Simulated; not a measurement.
# NaAsH (sextet): trial inputs and their diagnosis

2 inputs are run for NaAsH (sextet) as typed; the log has to tell whether the result can be used and what must change.

Method: the settings change from run to run; program: unnamed code, Gaussian basis.

### Step 1. The system

The geometry is a PBE0/def2-TZVP stationary point (not a proven minimum) of the parent state, kept for this charge and spin. No spin-orbit coupling is included. Outer-core shells of the metal stay frozen. The filled d shell of As counts as core when cores are frozen.

3 atoms, charge 0, spin multiplicity 6.

Atoms are counted from 1 here; the program's logs count them from 0.

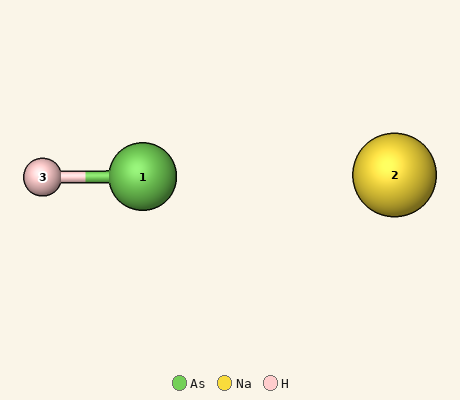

The geometry (arsenic green, sodium yellow, hydrogen pink); atoms are numbered from 1 in the order of the file.

### Step 2. Attempt 1

Input file in.yaml:

```yaml
crystal:
  periodic: [false, false, false]
  atoms:
    - {symbol: As, position_ang: [0.000000, 0.000000, 0.777033]}
    - {symbol: Na, position_ang: [0.000000, 0.000000, -3.091467]}
    - {symbol: H, position_ang: [0.000000, 0.000000, 2.314433]}
basis:
  gaussian: {orbitals: "6-31G*"}
magnetization: {spin_polarized: false, initial_magnetization: 5}
correlation: {active_space: {ras: {orbitals: [1, 5, 31], electrons: 4, max_holes: 2, max_particles: 2}, fixed_orbitals: true}}
output: {forces: true}
```

On the command line:

```bash
dft run in.yaml --threads 1 --pin off --events-out ev --progress --plain --max-ram 2393MiB
```

The log of the run:

```text
Functional definition: HF
  name "HF"
  cite "Fock, Z. Phys. 61, 126 (1930) doi:10.1007/BF01340294"
  parent pbe
  exchange = exact_x
  correlation = 0
522 factors; integrals over basis functions are off by at most 6.3e-4 eV
mean field evaluation 1: about -65196.7146 eV, gradient 1.3e1 eV
mean field evaluation 2: about -65196.7327 eV, gradient 1.3e1 eV
mean field evaluation 4: about -65198.7200 eV, gradient 4.6e0 eV
mean field evaluation 8: about -65199.8304 eV, gradient 1.2e1 eV
mean field evaluation 16: about -65196.7146 eV, gradient 1.3e1 eV
mean field evaluation 32: about -65200.7733 eV, gradient 2.2e-1 eV
mean field -65200.75949772 eV, -2396.0837168792 hartree, gradient 3.3e-6 eV, S^2 8.750000; 3 other end points of the search recorded, 0 dependent functions left out
reference -65200.75949772 eV, -2396.0837168792 hartree; 25, 20 occupied and 31, 36 virtual orbitals, 522 factors
Error: 4 electrons in 37 orbitals form no window around the highest filled level of the reference
```

It took 1.4 s on 1 thread of Arm Neoverse V2, shared host.

Diagnosis: The run stopped with an error. The electron count of the restricted space is wrong. To mend it, count the correlated electrons again.

### Step 3. Attempt 2

Input file in.yaml:

```yaml
crystal:
  periodic: [false, false, false]
  atoms:
    - {symbol: As, position_ang: [0.000000, 0.000000, 0.777033]}
    - {symbol: Na, position_ang: [0.000000, 0.000000, -3.091467]}
    - {symbol: H, position_ang: [0.000000, 0.000000, 2.314433]}
basis:
  gaussian: {orbitals: STO-3G}
magnetization: {spin_polarized: false, initial_magnetization: 5}
correlation: {method: mp2, frozen_orbitals: {As: 20}}
scf: {lower_state_search: full}
```

The command is unchanged.

The log of the run:

```text
Functional definition: HF
  name "HF"
  cite "Fock, Z. Phys. 61, 126 (1930) doi:10.1007/BF01340294"
  parent pbe
  exchange = exact_x
  correlation = 0
Error: "frozen_orbitals" has no count for Na
```

Run time: 0.03 s. Hardware: 1 thread of Arm Neoverse V2, shared host.

**Diagnosis.** The run was refused. The frozen-orbital counts are incomplete or too large. Cure: leave frozen_orbitals out, or give each element a count that its core has.

### Step 4. How the runs ended

```
attempt               level                ended                                                  cause    time
      1         CISD/6-31G*  stopped by an error    the electron count of the restricted space is wrong   1.4 s
      2  MP2 on ROHF/STO-3G              refused  the frozen-orbital counts are incomplete or too large  0.03 s
```

1 stopped by an error, 1 refused.
